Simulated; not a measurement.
# Effective band structure of NaYS₂

NaYS₂ in the trigonal space group R3̄m; a = 3.960 Å and c = 19.867 Å. Its primitive cell is twice as large as that of a simpler lattice with two atoms a cell, if the elements that take turns on its sites are counted as one. The map shows how much of each wave vector k of the small cell the states hold. For this picture levels are drawn 120 meV wide (full width at half height); bright means much weight. Taken from an LDA calculation by the program (a plane-wave cutoff of 420 eV and 8 × 8 × 8 k-points). Zero is the highest filled state on the path. Labels are those of the small cell's zone, taken as ideal and cubic; the true cell departs from that a little, so points that a cubic lattice makes alike can differ here.

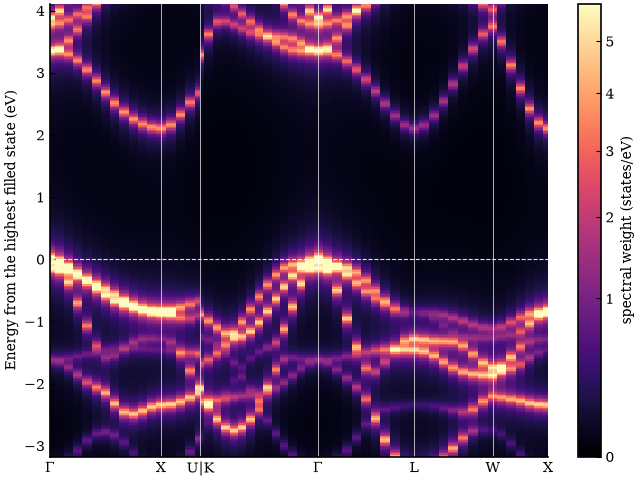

Between −3.2 eV and the highest filled state on the path, 54 % of the weight lies in levels that hold at least 0.8 of a state (levels at one energy counted together), and 18 % in levels under half. Some bands run through, others break up into pieces. The gap on this path is 2.10 eV.

## Read from the plot

1. Why are some of the bands faint?

## Answers

1. The true cell is two times as large, so two wave vectors of the small cell fold onto one, and the order mixes their states. A state's shares over them add up to one. A state that is faint here has its weight at the others. Shares near one half mark states that the order mixes from the two.

Gaps from this functional are too small as a rule. Spin–orbit coupling is left out.

Cost of the run (SCF, states at listed k-points, bands and DOS, LDA, NaYS2, 4 atoms, k-mesh 8×8×8, cutoff 420 eV, dense mesh 10×10×10): 15 s of wall time on 4 threads of AMD EPYC 7571, shared host.
